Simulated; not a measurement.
# Mg (Im-3m, 1 atom in the cell): converging a phonon calculation

Wanted: convergence of the phonons of Mg (Im-3m, 1 atom in the cell) against cost.

Main program and level: unnamed code; DFT PBEsol, scalar-relativistic, plane waves, PAW.

This is not the structure that Mg takes at ambient pressure and room temperature (hexagonal, No. 194); it is a model or a phase of other conditions.

### 1. Set-up

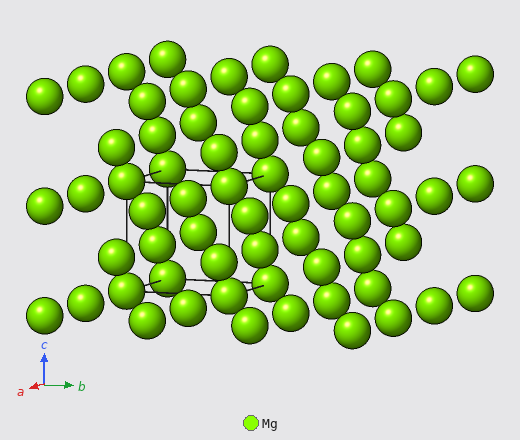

Start, viewed slightly off an axis; magnesium green. 3×3×2 cells are drawn. This picture shows the conventional cell, with its axes. Some periodic images of atoms are drawn too.

### 2. Relaxing to small forces for the phonons

Phonons need a cell at rest on their own settings, so the relaxation is repeated with tight tolerances on forces and stress, using the mesh and the filling of the phonon run that follows.

Input file input.yaml:

```yaml
crystal:
  lattice:
    - [-1.778350961, 1.778350961, 1.778350961]
    - [1.778350961, -1.778350961, 1.778350961]
    - [1.778350961, 1.778350961, -1.778350961]
  atoms:
    - { symbol: Mg, position: [0.0, 0.0, 0.0] }
kpoints:
  mp_grid: { grid: [16, 16, 16] }
hamiltonian:
  xc: pbesol
scf:
  occupations: { method: methfessel_paxton, width: 0.15 }
output:
  forces: true
  stress: true
  eigenvalues: true
relax:
  adjacent_minimum: "off"
  f_tol: 0.001
  max_steps: 60
  cell: { stress_tol: 0.01 }
```

On the command line:

```bash
$ dft run input.yaml --threads 4 --pin off --max-ram 7168MiB --backend cpu --events-out ev --progress --plain --runs-dir out
```

Numbers of over 12 decimals in the logs are rounded to 6 here.

What it wrote:

```text
Engine: dft, x86_64-unknown-linux-gnu
Pseudopotentials: kind: paw
Pseudopotential: Mg, paw, valence charge 10, recommended cutoff 420 eV (normal), Mg.paw
Functional definition: PBEsol
  exchange = pbesol_x
  correlation = pbesol_c
Crystal: 1 atoms, lattice volume = 22.496 Å³
[...]
--- Relaxed structure (1 steps of the walk, 1 accepted, 1 SCFs on fresh bases) ---
  F+E_penalty+E_count = -1912.02229689 eV   max|allowed force component| = 0.000e0 eV/Å   (the final SCF, on the basis selected at the relaxed cell)
  cell:  # Å, volume = 22.4964 Å³
    - [-1.778350961, 1.778350961, 1.778350961]
    - [1.778350961, -1.778350961, 1.778350961]
    - [1.778350961, 1.778350961, -1.778350961]
  atoms:
    - { symbol: Mg, position: [0.0, 0.0, 0.0] }
[key lines of the parts left out:]
SCF converged after 4 iterations
Free energy (F): -1912.022297 eV
Fermi energy:    5.809217 eV
P = ⅓ Tr σ = -0.0036 GPa (-0.036 kbar)
```

The job ended after 2.6 s (4 threads of AMD EPYC 7R43, shared host; peak memory 0.35 GiB; 6.7 s of CPU time).

Little changed from the start: no atom moved by 0.005 Å and no cell edge by 0.1 %.

This step gave:

```yaml
pressure: -0.003571 GPa
volume_per_atom: 22.50 Å³
gap_on_the_k_mesh: 0 eV
```

The forces vanish by symmetry and the pressure is -0.004 GPa, within the tolerances set. The cell now holds 22.50 Å³/atom.

### 3. The dispersion

Stability and thermal properties need the whole zone. Linear response on a 4×4×4 q mesh gives force constants as far as a supercell of that size would.

input.yaml, the sections that differ from step 2:

```yaml
output:
  eigenvalues: true
phonons:
  method: dfpt
  qmesh: [4, 4, 4]
  temperatures: { t_max: 1000, t_step: 50 }
  qpath:
    path:
      - [[0.0, 0.0, 0.0], [0.5, -0.5, 0.5], [0.0, 0.0, 0.5], [0.0, 0.0, 0.0], [0.25, 0.25, 0.25], [0.5, -0.5, 0.5]]
      - [[0.25, 0.25, 0.25], [0.0, 0.0, 0.5]]
    npoints: 10
# crystal, kpoints, hamiltonian, scf: as in step 2
# relax: removed
```

What it wrote:

```text
[...]
Crystal: 1 atoms, lattice volume = 22.496 Å³
Basis set: ecut = 420 eV, 429 PW (Γ), exchange–correlation on 48×48×48 points (8 copies of the dense FFT grid, shifted against one another)
Bands: 9, of which v1, the nominal top of the filled ones, is band 5 counted from 1 (4 counted from 0)
Symmetry: 48 space group operations
k-points: 145 of 4096
[...]
SCF iter   1: F=—  HF=-1912.022778 eV  |F-HF|=—  |Δ(HF+E_count)|=         —  Δρ=1.92e-3  dr2=3.06e-4  ethr=1.77e-3  ⟨swp⟩=5.2  Hψ=9003  notcnv=0
[...]
SCF iter   7: F=-1912.022297 eV  HF=-1912.022297 eV  |F-HF|=9.09e-13  |Δ(HF+E_count)|=  1.34e-11  S|Δr|=    0.00e0  Δρ=6.32e-9  dr2=5.64e-15  ethr=1.00e-12  ⟨swp⟩=4.5  Hψ=4149  notcnv=0
SCF 1 converged in 7 iterations: F = -1912.022297 eV  dr2 = 5.64e-15
[...]
NSCF: frozen V_eff on 145 k-points
WARN: eigensolver did not converge in 9 slots of this pass, the one above among them; of largest residual over every band (k=9): 1 band(s) unlocked (lowest unlocked band 8, counted from 0; max residual 1.98e-4 eV among the unlocked bands, 1.98e-4 eV over every band); of lowest unlocked band (k=0): band 8
[...]
DFPT response loops at q = (0, 0, 0) (fractional): preconditioner auto → Kerker (q_TF=auto, 2.383 Å⁻¹) (partly filled bands, converged f_vac=0.000); β = 1.00, the filter's whole step (`scf.mixing.beta` (0.50) is not read by the response loops under this deck's `scf.mixing.preconditioner`; to damp them name `kerker` or `kerker_dos`, under which they read `scf.mixing.beta`, and type it under 1.00, their step now; both keys bind the ground state too); Broyden in place of MSR1
[...]
SCF converged after 7 iterations
[...]
Free energy (F): -1912.022297 eV
[...]
Internal energy: -1912.022312 eV  (E = F + TS)
E sigma→0 (E₀):  -1912.022301 eV
Entropy (-TS):   0.000016 eV (0.016 meV/atom)
Fermi energy:    5.809217 eV
[...]
--- Band table (eV; the first three rows and the last of 145) ---
[...]
--- Phonons (Γ-DFPT): 1 representative perturbation + reference (Σ response iterations 3) ---
  ASR residual: 1.573e-6 → 0.000e0 eV/Å²; symmetrization residual: 3.809e-13 eV/Å²
  ASR residual per site (eV/Å²): 1.57e-6
  Γ frequencies (cm⁻¹): 0.00 0.00 0.00
--- Phonons (arbitrary-q DFPT): 8 irreducible q on the 4×4×4 mesh ---
  q = [0.0000, 0.0000, 0.0000] (star 1, of the zone-centre solve; hermiticity 1.51e-7, symmetrization 2.41e-7): -0.00 0.00 0.00
  q = [0.0000, 0.0000, 0.2500] (star 12, 2 solved perturbations in 3336 linear systems a pass and spin channel, the states on 2176 of 4096 k-point pairs; hermiticity 7.88e-13, symmetrization 1.61e-12): -14.34 131.78 182.05
[...]
q = [0.2500, 0.2500, 0.2500] (star 2, 1 solved perturbation on 589 of 4096 k-point pairs; hermiticity 2.52e-13, symmetrization 1.62e-12): 176.43 176.43 176.43
[...]
sum rule: each row above includes the acoustic sum rule's correction from the zone centre's row sums; it moved no ω² by more than (0.13 cm⁻¹)²
  mesh force constants: q→R imaginary residual 0.00e0; ASR residual 1.573e-6 → 0.000e0 eV/Å²; symmetrization residual 8.882e-16 eV/Å²
  interpolated dispersion: 62 rows × 3 modes
  density of states and harmonic sums: on the 24×24×24 q-mesh, interpolated from the force constants of a 4×4×4 supercell (no non-analytic term)
  largest difference from the sums on the solved wave vectors: F 7.75e-2 eV, S 1.04e-4 and C_V 2.64e-5 eV/K
  zero-point energy: 0.030543 eV/cell   skipped modes (ω ≤ 0): 15, of them read as no rigid motion or as one in doubt: 12 (2.300e-2 modes/cell left out, lowest -31.61 cm⁻¹)   left out of the sums: 7.74e-3 of the cell's modes: C_V's classical limit lies that fraction below 3 k_B per atom; for a crystal, a wire or a layer, F and S can be off by more, and a phonons.interpolated_qmesh denser along its periods is the remedy for the sampling
```

The job ended after 2.8 min (4 threads; peak memory 1.8 GiB).

Reading the cycles: dr2 is the Hartree energy of the density residual (eV), the measure of convergence; HF is the Harris–Foulkes estimate of the energy, which meets the free energy F at convergence.

This step gave:

* sum-rule residual before enforcement: 1.57e-6 eV/Å²
* lowest frequency on the path: -31.62 cm⁻¹
* highest frequency on the path or at a solved wavevector: 255.7 cm⁻¹
* lowest mode on the q mesh (acoustic modes at Γ apart): -31.55 cm⁻¹

Frequencies (cm⁻¹) solved at each irreducible wavevector; negative means imaginary. Frequencies by wavevector, by row:

```
q in reciprocal lattice units  star  mode 1  mode 2  mode 3
                        0 0 0     1       0       0       0
                     0 0 0.25    12   -14.3   131.8   182.1
                     0 0 -0.5     6   -31.6   185.2   255.7
                  0 0.25 0.25    24    96.7   173.8   232.5
               0.25 0.25 0.25     2   176.4   176.4   176.4
              0.25 0.25 -0.25     6   172.2   172.2   174.3
               0.25 -0.5 -0.5    12   171.3   211.5   246.9
               -0.5 -0.5 -0.5     1   238.2   238.2   238.2
```

Interpolated from a 4×4×4 q mesh. Phonon branches along the path, in cm⁻¹:

```
    point  branch 1  branch 2  branch 3
        Γ         0         0         0
        H       238       238       238
        N       -32       185       256
        Γ         0         0         0
        P       176       176       176
        H       238       238       238
jump to P       176       176       176
        N       -32       185       256
```

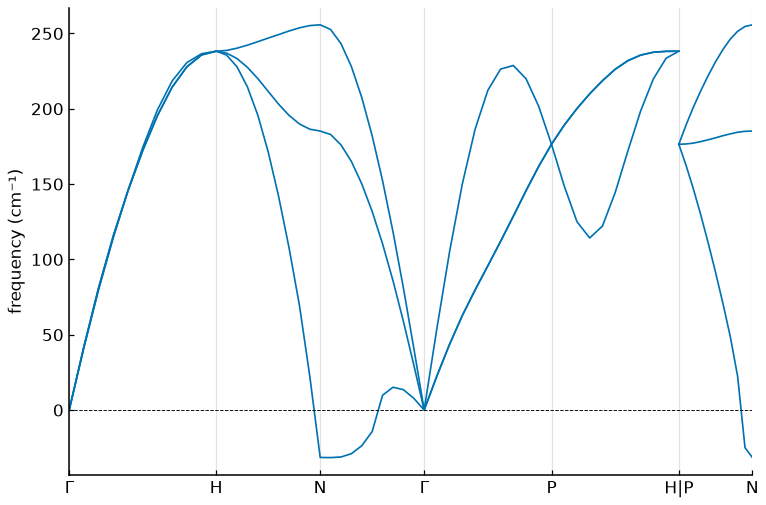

Phonon branches along the path.

Symmetry leaves 8 wavevectors to solve. The lowest mode among them, the acoustic zeros apart, lies at q = (0, 0, -0.5) and is imaginary, 31.6i cm⁻¹, so the energy falls along it.

### 4. Another q mesh, q mesh 2×2×2

The q mesh is changed to 2×2×2, to see how far the force constants must reach.

input.yaml, as its differences from that of step 3:

```diff
@@ -17,3 +17,3 @@
   method: dfpt
-  qmesh: [4, 4, 4]
+  qmesh: [2, 2, 2]
   temperatures: { t_max: 1000, t_step: 50 }
```

What it wrote:

```text
[...]
Crystal: 1 atoms, lattice volume = 22.496 Å³
Basis set: ecut = 420 eV, 429 PW (Γ), exchange–correlation on 48×48×48 points (8 copies of the dense FFT grid, shifted against one another)
Bands: 9, of which v1, the nominal top of the filled ones, is band 5 counted from 1 (4 counted from 0)
Symmetry: 48 space group operations
k-points: 145 of 4096
[...]
SCF iter   1: F=—  HF=-1912.022778 eV  |F-HF|=—  |Δ(HF+E_count)|=         —  Δρ=1.92e-3  dr2=3.06e-4  ethr=1.77e-3  ⟨swp⟩=5.2  Hψ=9003  notcnv=0
[...]
SCF iter   7: F=-1912.022297 eV  HF=-1912.022297 eV  |F-HF|=9.09e-13  |Δ(HF+E_count)|=  1.34e-11  S|Δr|=    0.00e0  Δρ=6.32e-9  dr2=5.64e-15  ethr=1.00e-12  ⟨swp⟩=4.5  Hψ=4149  notcnv=0
SCF 1 converged in 7 iterations: F = -1912.022297 eV  dr2 = 5.64e-15
[...]
SCF converged after 7 iterations
[...]
Free energy (F): -1912.022297 eV
[...]
Internal energy: -1912.022312 eV  (E = F + TS)
E sigma→0 (E₀):  -1912.022301 eV
Entropy (-TS):   0.000016 eV (0.016 meV/atom)
Fermi energy:    5.809217 eV
[...]
--- Band table (eV; the first three rows and the last of 145) ---
[...]
ASR residual: 1.573e-6 → 0.000e0 eV/Å²; symmetrization residual: 3.809e-13 eV/Å²
  ASR residual per site (eV/Å²): 1.57e-6
  Γ frequencies (cm⁻¹): 0.00 0.00 0.00
--- Phonons (arbitrary-q DFPT): 3 irreducible q on the 2×2×2 mesh ---
[...]
interpolated dispersion: 62 rows × 3 modes
[...]
```

Elapsed: 29 s, on 4 threads; peak memory 0.69 GiB.

Numbers from this step:

```yaml
lowest_frequency_on_the_path: -31.55 cm⁻¹
```

Frequencies (cm⁻¹) solved at each irreducible wavevector; negative means imaginary. Frequencies by wavevector, by row:

```
q in reciprocal lattice units  star  mode 1  mode 2  mode 3
                        0 0 0     1       0       0       0
                     0 0 -0.5     6   -31.6   185.2   255.7
               -0.5 -0.5 -0.5     1   238.2   238.2   238.2
```

Interpolated from a 2×2×2 q mesh, rough between the solved points. The phonon branches at the labelled points (cm⁻¹):

```
    point  branch 1  branch 2  branch 3
        Γ         0         0         0
        H       238       238       238
        N       -32       185       256
        Γ         0         0         0
        P       188       188       188
        H       238       238       238
jump to P       188       188       188
        N       -32       185       256
```

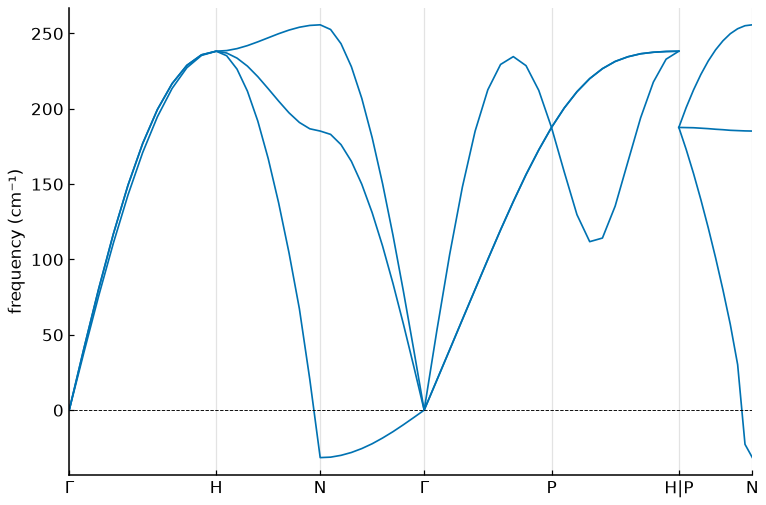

Phonon branches along the path.

On this path the spectrum ends at 256 cm⁻¹ (at N). A branch goes imaginary (drawn negative), down to -31.5 cm⁻¹ at N, so this structure is not a minimum of the harmonic energy.

### 5. Another q mesh, k-mesh 18×18×18, q mesh 3×3×3

The q mesh is changed to 3×3×3, to see how far the force constants must reach; the k mesh is 18×18×18, against 16×16×16 in the base run, so that the q mesh divides it.

input.yaml, as its differences from that of step 4:

```diff
@@ -8,3 +8,3 @@
 kpoints:
-  mp_grid: { grid: [16, 16, 16] }
+  mp_grid: { grid: [18, 18, 18] }
 hamiltonian:
@@ -17,3 +17,3 @@
   method: dfpt
-  qmesh: [2, 2, 2]
+  qmesh: [3, 3, 3]
   temperatures: { t_max: 1000, t_step: 50 }
```

What it wrote:

```text
[...]
Crystal: 1 atoms, lattice volume = 22.496 Å³
Basis set: ecut = 420 eV, 429 PW (Γ), exchange–correlation on 48×48×48 points (8 copies of the dense FFT grid, shifted against one another)
Bands: 9, of which v1, the nominal top of the filled ones, is band 5 counted from 1 (4 counted from 0)
Symmetry: 48 space group operations
k-points: 195 of 5832
[...]
E sigma→0 (E₀):  -1912.023101 eV
Entropy (-TS):   0.000337 eV (0.337 meV/atom)
Fermi energy:    5.792903 eV
[...]
--- Band table (eV; the first three rows and the last of 195) ---
[...]
ASR residual: 2.058e-6 → 0.000e0 eV/Å²; symmetrization residual: 9.915e-13 eV/Å²
  ASR residual per site (eV/Å²): 2.06e-6
  Γ frequencies (cm⁻¹): 0.00 0.00 0.00
--- Phonons (arbitrary-q DFPT): 4 irreducible q on the 3×3×3 mesh ---
[...]
interpolated dispersion: 62 rows × 3 modes
[...]
[key lines of the parts left out:]
SCF converged after 7 iterations
Free energy (F): -1912.023017 eV
```

Elapsed: 93 s, on 4 threads; peak memory 1.6 GiB; 4 min of CPU time.

Frequencies (cm⁻¹) solved at each irreducible wavevector; negative means imaginary. Frequencies by wavevector, by row:

```
q in reciprocal lattice units  star  mode 1  mode 2  mode 3
                        0 0 0     1       0       0       0
                   0 0 0.3333    12   -23.4     161   222.8
              0 0.3333 0.3333     8   111.1   214.7   214.7
        0.3333 0.3333 -0.3333     6   207.9   207.9     217
```

### 6. Another q mesh, k-mesh 18×18×18, q mesh 6×6×6

The q mesh is changed to 6×6×6, to see how far the force constants must reach; the k mesh is 18×18×18, against 16×16×16 in the base run, so that the q mesh divides it.

input.yaml, as its differences from that of step 5:

```diff
@@ -17,3 +17,3 @@
   method: dfpt
-  qmesh: [3, 3, 3]
+  qmesh: [6, 6, 6]
   temperatures: { t_max: 1000, t_step: 50 }
```

What it wrote:

```text
[...]
Crystal: 1 atoms, lattice volume = 22.496 Å³
Basis set: ecut = 420 eV, 429 PW (Γ), exchange–correlation on 48×48×48 points (8 copies of the dense FFT grid, shifted against one another)
Bands: 9, of which v1, the nominal top of the filled ones, is band 5 counted from 1 (4 counted from 0)
Symmetry: 48 space group operations
k-points: 195 of 5832
[...]
ASR residual: 2.058e-6 → 0.000e0 eV/Å²; symmetrization residual: 9.915e-13 eV/Å²
  ASR residual per site (eV/Å²): 2.06e-6
  Γ frequencies (cm⁻¹): 0.00 0.00 0.00
--- Phonons (arbitrary-q DFPT): 16 irreducible q on the 6×6×6 mesh ---
[...]
q = [0.0000, 0.1667, 0.3333] (star 48, 3 solved perturbations on 5832 of 5832 k-point pairs: no pair is spared here; hermiticity 1.09e-7, symmetrization 9.18e-19): 78.11 179.72 237.24
[...]
interpolated dispersion: 62 rows × 3 modes
[...]
[key lines of the parts left out:]
SCF converged after 7 iterations
Free energy (F): -1912.023017 eV
Fermi energy:    5.792903 eV
```

The job ended after 14 min (4 threads; peak memory 2.4 GiB).

Frequencies (cm⁻¹) solved at each irreducible wavevector; negative means imaginary. Frequencies by wavevector, by row:

```
q in reciprocal lattice units  star  mode 1  mode 2  mode 3
                        0 0 0     1       0       0       0
                   0 0 0.1667    12   -11.6    91.2   129.1
                   0 0 0.3333    12   -23.4     161   222.8
                     0 0 -0.5     6   -26.8   185.2   254.8
              0 0.1667 0.1667    24    70.9   124.3   201.9
              0 0.1667 0.3333    48    78.1   179.7   237.2
              0 0.3333 0.3333     8   111.1   214.7   214.7
         0.1667 0.1667 0.1667     8     121     121   232.5
         0.1667 0.1667 0.3333    12   121.7   178.2   220.1
        0.1667 0.1667 -0.1667     6   125.9   125.9   134.8
        0.1667 0.3333 -0.3333    24   124.8   177.4   217.3
             0.1667 -0.5 -0.5    12   121.9   198.8   248.7
          0.1667 -0.5 -0.3333    24   154.8   210.7   240.7
        0.3333 0.3333 -0.3333     6   207.9   207.9     217
             0.3333 -0.5 -0.5    12   208.3   224.7   242.8
               -0.5 -0.5 -0.5     1   239.7   239.7   239.7
```

### 7. The series together

Times are for 4 threads of AMD EPYC 7R43, shared host. The runs compared:

```
no.  q mesh    k-mesh  lowest frequency on the path (cm⁻¹)    time  memory (GiB)
  1   2×2×2  16×16×16                               -31.55    29 s          0.69
  2   3×3×3  18×18×18                               -33.85    93 s           1.6
  3   6×6×6  18×18×18                               -26.94  14 min           2.4
```

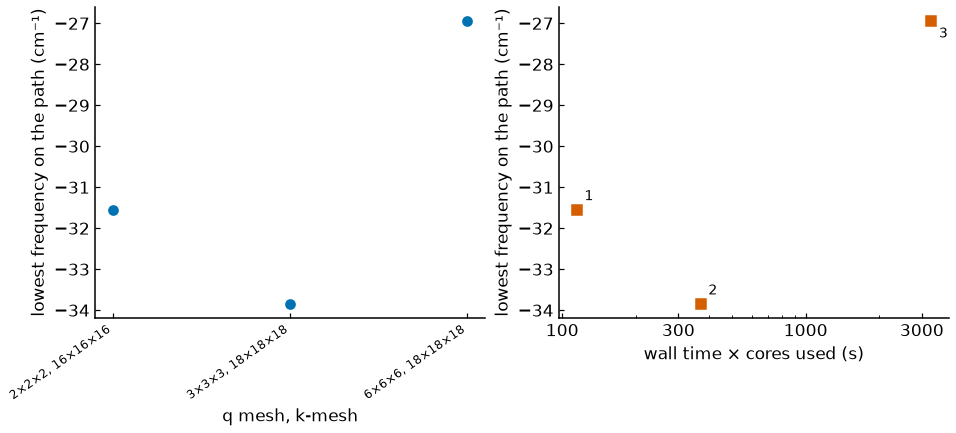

The series as plots; the last panel sets the first result against cost, with the runs numbered as in the table.

The runs together. Table of phonon density of states by wavenumber; read off at these points; values in 1/cm⁻¹/cell:

```
wavenumber (cm⁻¹)  2×2×2, 16×16×16  3×3×3, 18×18×18  6×6×6, 18×18×18
            -20.0           7.1e-4           6.0e-4           4.0e-4
              0.0          0.00119           8.4e-4          0.00106
             20.0          0.00219          0.00214          0.00228
             40.0          0.00425          0.00433          0.00439
             60.0          0.00657          0.00663          0.00680
             80.0          0.00874          0.00887          0.00900
            100.0           0.0113           0.0112           0.0111
            120.0          0.00977          0.00975          0.00967
            140.0          0.00944          0.00968          0.00968
            160.0           0.0112           0.0119           0.0121
            180.0           0.0185           0.0197           0.0217
            182.5           0.0208           0.0210           0.0236
            187.5           0.0245           0.0229           0.0208
            200.0           0.0164           0.0162           0.0156
            220.0           0.0167           0.0176           0.0176
            232.5           0.0269           0.0351           0.0357
            237.5           0.0417           0.0430           0.0337
            240.0           0.0359           0.0331           0.0311
```

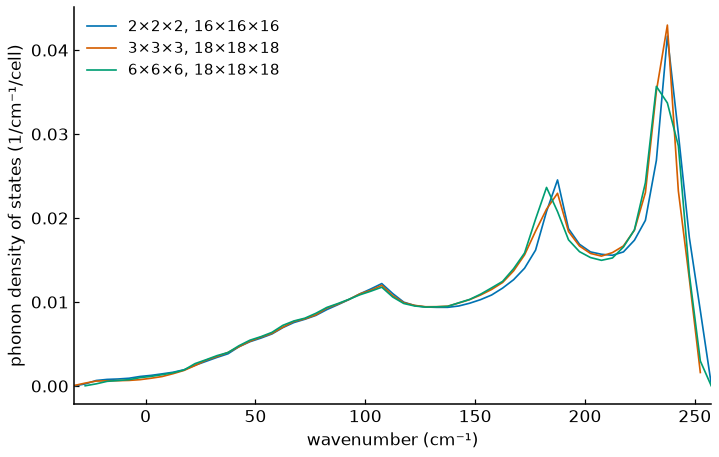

Phonon density of states against wavenumber.

### 8. Another k mesh, k-mesh 6×6×6, q mesh 2×2×2

The k mesh is changed to 6×6×6 on a small fixed q mesh, to find the coarsest that serves.

input.yaml, as its differences from that of step 6:

```diff
@@ -8,3 +8,3 @@
 kpoints:
-  mp_grid: { grid: [18, 18, 18] }
+  mp_grid: { grid: [6, 6, 6] }
 hamiltonian:
@@ -17,3 +17,3 @@
   method: dfpt
-  qmesh: [6, 6, 6]
+  qmesh: [2, 2, 2]
   temperatures: { t_max: 1000, t_step: 50 }
```

What it wrote:

```text
[...]
Crystal: 1 atoms, lattice volume = 22.496 Å³
Basis set: ecut = 420 eV, 429 PW (Γ), exchange–correlation on 48×48×48 points (8 copies of the dense FFT grid, shifted against one another)
Bands: 9, of which v1, the nominal top of the filled ones, is band 5 counted from 1 (4 counted from 0)
Symmetry: 48 space group operations
k-points: 16 of 216
[...]
SCF iter   1: F=—  HF=-1912.029881 eV  |F-HF|=—  |Δ(HF+E_count)|=         —  Δρ=1.96e-3  dr2=3.13e-4  ethr=1.77e-3  ⟨swp⟩=5.3  Hψ=994  notcnv=0
[...]
SCF iter   6: F=-1912.029420 eV  HF=-1912.029420 eV  |F-HF|=7.50e-12  |Δ(HF+E_count)|=  2.72e-10  S|Δr|=    0.00e0  Δρ=2.09e-7  dr2=2.96e-12  ethr=1.00e-12  ⟨swp⟩=5.1  Hψ=551  notcnv=0
SCF 1 converged in 6 iterations: F = -1912.029420 eV  dr2 = 2.96e-12
[...]
SCF converged after 6 iterations
[...]
Free energy (F): -1912.029420 eV
[...]
Internal energy: -1912.027756 eV  (E = F + TS)
E sigma→0 (E₀):  -1912.029004 eV
Entropy (-TS):   -0.001664 eV (-1.664 meV/atom)
Fermi energy:    6.009153 eV
[...]
--- Band table (eV; the first three rows and the last of 16) ---
[...]
ASR residual: 1.968e-4 → 0.000e0 eV/Å²; symmetrization residual: 2.323e-13 eV/Å²
  ASR residual per site (eV/Å²): 1.97e-4
  Γ frequencies (cm⁻¹): 0.00 0.00 0.00
--- Phonons (arbitrary-q DFPT): 3 irreducible q on the 2×2×2 mesh ---
[...]
interpolated dispersion: 62 rows × 3 modes
[...]
```

The job ended after 4.6 s (4 threads; peak memory 0.37 GiB; 9.5 s of CPU time).

The run finished; it serves as a test, and its numbers are not taken as the result.

[end of part 1 of 2]

[Logs are printed without paths, hosts, clocks, repeated set-up lines and the standing remarks that a program may print on its own settings, such as how far it seeks lower states.]

[Hosts, paths, dates, database ids (printed as entryN), source tags and the programs' standing remarks are cut or masked in the printed files.]
